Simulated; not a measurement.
# Ir 5d states at the surface of Ir

A free-standing slab of Ir with (100) faces, 6 atomic layers thick. Computed with PBEsol (a plane-wave cutoff of 420 eV and 20 × 20 × 1 k-points). Curves are smoothed (Gaussian, σ = 0.15 eV).

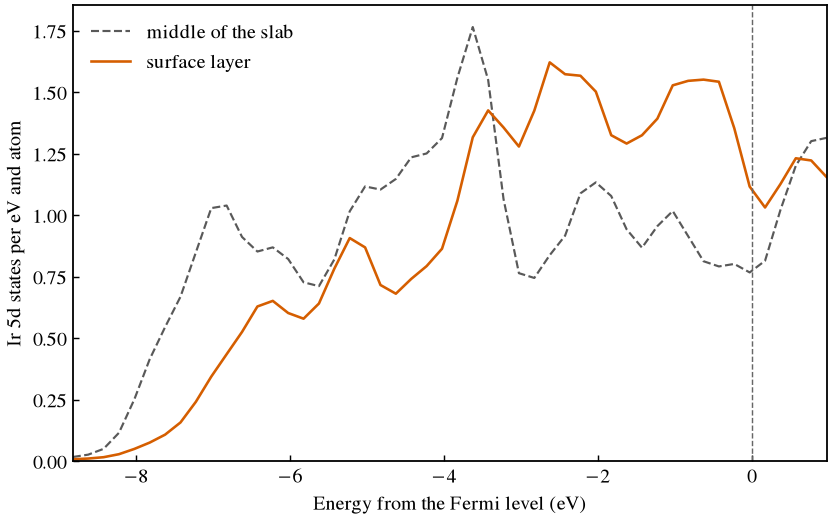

In the range drawn the filled Ir 5d states of a surface atom lie at −2.97 eV on average, those of an atom in the middle of the slab at −3.90 eV. At the Fermi level the surface atom has 1.1 Ir 5d states per eV, the inner one 0.77. The slab keeps the crystal's own surface cell. The real face rebuilds itself, which changes the states at the Fermi level.

The run has no spin–orbit coupling, which matters for Ir. So thin a slab has no true bulk in its middle.

The run (SCF, states at listed k-points and DOS, PBEsol, Ir, 6 atoms, k-mesh 20×20×1, cutoff 420 eV) took 20 s on 4 threads of Arm Neoverse V1, shared host.
